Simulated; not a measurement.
**Single-point calculation, with input and output: CH₃Cl₃STi**

The run: single-point calculation of CH₃Cl₃STi. Method and program: RKS SVWN5/def2-TZVP.

Some settings of this run were made unusual or wrong on purpose. The geometry comes from this level: PBE0-D4/def2-TZVP. Figures and captions count atoms from 1; the log counts them from 0 in places.

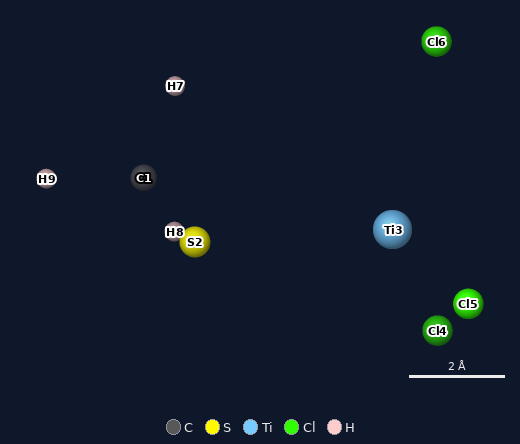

Fig. 1: The structure (ball-and-stick view, seen at a tilt; atoms are numbered from 1 in the order of the input). Sticks are drawn by distance; a stretched bond gets none, so the picture shows separate pieces.

## The input
```yaml
crystal:
  periodic: [false, false, false]
  atoms:
    - {symbol: C, position_ang: [0.155876, -2.652652, 1.492197]}
    - {symbol: S, position_ang: [2.443748, -0.892200, -0.377660]}
    - {symbol: Ti, position_ang: [0.105263, 2.445488, -1.471811]}
    - {symbol: Cl, position_ang: [-3.181582, 1.038181, -3.525006]}
    - {symbol: Cl, position_ang: [2.589417, 4.770172, -3.752709]}
    - {symbol: Cl, position_ang: [-1.140973, 4.282860, 2.002605]}
    - {symbol: H, position_ang: [-0.461179, -1.541866, 3.111346]}
    - {symbol: H, position_ang: [-1.460681, -3.187472, 0.335979]}
    - {symbol: H, position_ang: [1.117354, -4.349814, 2.152933]}
basis:
  gaussian: {orbitals: def2-TZVP, point_charges: [{charge: 0.50, position_ang: [4.129, -0.759, -0.952]}]}
hamiltonian: {xc: {name: SVWN5}}
output: {forces: true}
```

Run on 4 threads of Arm Neoverse V2, 23 GiB of memory available, shared host.

Command:
```bash
dft run in.yaml --threads 4 --pin off --events-out ev --progress --plain --max-ram 11315MiB
```

## The program's output
```
Functional definition: SVWN5
  name "SVWN5"
  cite "Dirac, Proc. Camb. Phil. Soc. 26, 376 (1930) doi:10.1017/S0305004100016108"
  cite "Slater, Phys. Rev. 81, 385 (1951) doi:10.1103/PhysRev.81.385"
  cite "Vosko, Wilk & Nusair, Can. J. Phys. 58, 1200 (1980) doi:10.1139/p80-159"
  exchange = slater_x
  correlation = vwn5_c
1754 factors; their error is unknown
mean field evaluation 1: about -72303.9405 eV, gradient 8.3e1 eV
mean field evaluation 2: about -70063.2215 eV, gradient 9.0e2 eV
mean field evaluation 4: about -70673.3371 eV, gradient 7.8e2 eV
mean field evaluation 8: about -72356.9881 eV, gradient 2.4e1 eV
mean field evaluation 16: about -72359.7058 eV, gradient 3.8e-3 eV
mean field evaluation 32: about -72333.4703 eV, gradient 9.5e1 eV
mean field evaluation 64: about -72359.6958 eV, gradient 1.7e0 eV
mean field evaluation 96: about -72357.4750 eV, gradient 1.7e1 eV
mean field evaluation 128: about -72359.6082 eV, gradient 9.7e-1 eV
mean field evaluation 160: about -72359.6331 eV, gradient 1.1e0 eV
mean field -72359.70583894 eV, -2659.1701424109 hartree, gradient 1.8e-6 eV, S^2 0.000000; 10 other end points of the search recorded, 0 dependent functions left out
the calculation of the forces begins
reference -72359.70591278 eV, -2659.1701451244 hartree; 49, 49 occupied and 193, 193 virtual orbitals, 1754 factors
Total energy: -72359.70591278 eV, -2659.1701451244 hartree
Atom 0 at     0.155876    -2.652652     1.492197 Å, force    -1.342708    -1.425741     1.376869 eV/Å
Atom 1 at     2.443748    -0.892200    -0.377660 Å, force    -0.614130     0.460075    -0.113666 eV/Å
Atom 2 at     0.105263     2.445488    -1.471811 Å, force    -0.015553     0.077512    -0.029649 eV/Å
Atom 3 at    -3.181582     1.038181    -3.525006 Å, force     0.817884     0.327838     0.522195 eV/Å
Atom 4 at     2.589417     4.770172    -3.752709 Å, force    -0.641230    -0.631228     0.607152 eV/Å
Atom 5 at    -1.140973     4.282860     2.002605 Å, force     0.311606    -0.477244    -0.852150 eV/Å
Atom 6 at    -0.461179    -1.541866     3.111346 Å, force     0.964882    -1.485249    -2.380765 eV/Å
Atom 7 at    -1.460681    -3.187472     0.335979 Å, force     2.391435     0.855130     1.542188 eV/Å
Atom 8 at     1.117354    -4.349814     2.152933 Å, force    -1.305930     2.493240    -1.011056 eV/Å
Dipole moment:    -1.115473    -0.725539     0.803557 e Å
```

## What the run reported

```csv
quantity,value
outcome,converged
total energy,−72359.7059 eV
SCF solution under orbital rotations,stable
largest force (length of the vector),2.991 eV/Å
dipole moment,7.47 D
wall time,13 s (CPU time 47 s)
peak memory,0.56 GiB
```

A setting was made wrong on purpose: the coordinates are scaled as if typed in the wrong unit. The program still converged, but the numbers can't be taken as results for the intended system.
